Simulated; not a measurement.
# Relaxation around a Cu interstitial in CaO

A Cu interstitial in CaO, a crystal with space group Fm3̄m: neutral, in a supercell of 55 atoms whose total spin moment was set to 1 μB. The atoms were relaxed with r²SCAN.

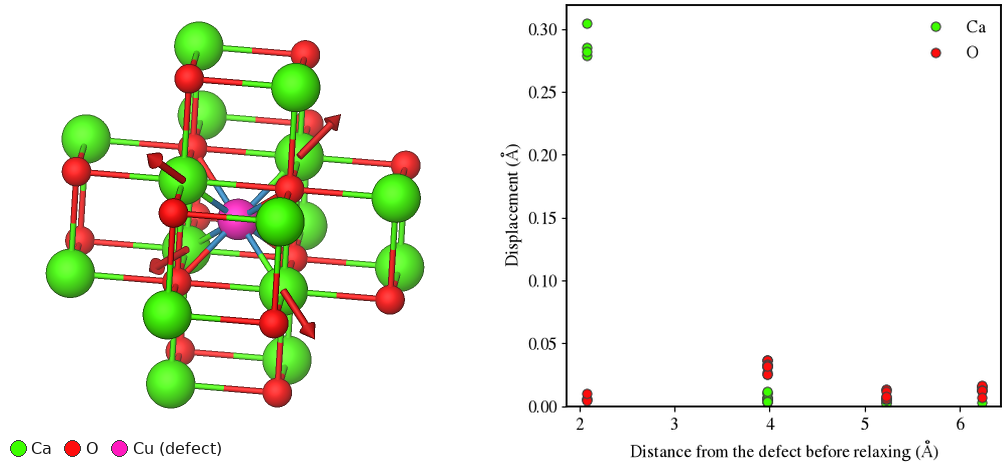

Left: the surroundings of the defect before relaxing, with arrows 5 times as long as the displacements. Right: how far each other atom moves.

The nearest neighbours of the Cu atom are four O and four Ca. Their distance from it grows from 2.08 to 2.22 Å on average. They don't all do so alike: afterwards they lie between 2.07 and 2.37 Å away. The largest displacement of another atom is 0.30 Å; beyond 5.1 Å, half the shortest distance between a defect and its periodic image, no atom moves by more than 0.02 Å.

The run (relaxation of atoms, r2SCAN, spin-polarised, Ca27CuO27, 55 atoms, k-mesh 1×1×1, cutoff 500 eV) took 3.3 min on 4 threads of Intel Xeon Platinum 8259CL at 2.50GHz (Skylake/Cascade Lake), shared host.
